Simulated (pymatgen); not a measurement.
# CaMg₂Bi₂: X-ray and neutron lines compared

CaMg₂Bi₂, trigonal, space group P3̄m1 (No. 164); a = 4.730 Å and c = 7.680 Å. The two patterns below are simulations from the same structure, for Cu Kα radiation (1.5418 Å) and neutrons of 1.5402 Å (without magnetic scattering). The axis Q = 4π sin θ/λ doesn’t depend on the wavelength, so lines of the same planes stand at the same place.

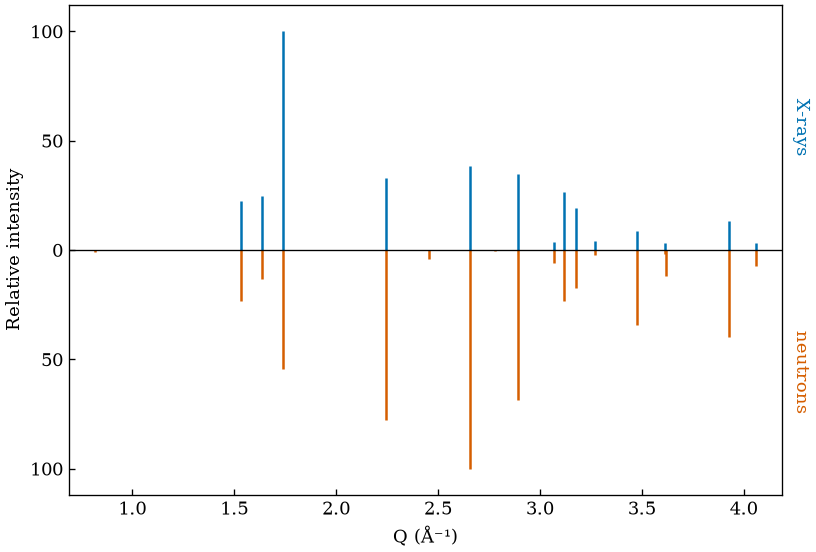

In the range that both cover, (011) (d = 3.614 Å) is the strongest line with X-rays and (110) (d = 2.365 Å) with neutrons. (110) goes from 38 % with X-rays to 100 % with neutrons. (011) goes from 100 % with X-rays to 54 % with neutrons. X-rays scatter from electrons, so Bi with 83 of them outweighs Mg with 12, and the atoms' scattering falls off towards high Q. Neutrons scatter from nuclei, without such a fall-off, and with scattering lengths that have nothing to do with the number of electrons: 8.5 fm for Bi, 4.7 fm for Ca and 5.4 fm for Mg. The X-ray pattern was computed with B factors of 0.4 to 0.9 Å², the neutron pattern with the atoms at rest. Both patterns are scaled to their strongest line in the range shown; lines under about 2 % are missing.

What the underlying runs cost (pymatgen, CaMg2Bi2), all on 1 thread of Arm Neoverse V2, shared host:

| run | wall time |
| --- | --- |
| X-ray powder pattern | 1.3 s |
| neutron powder pattern | 1.3 s |
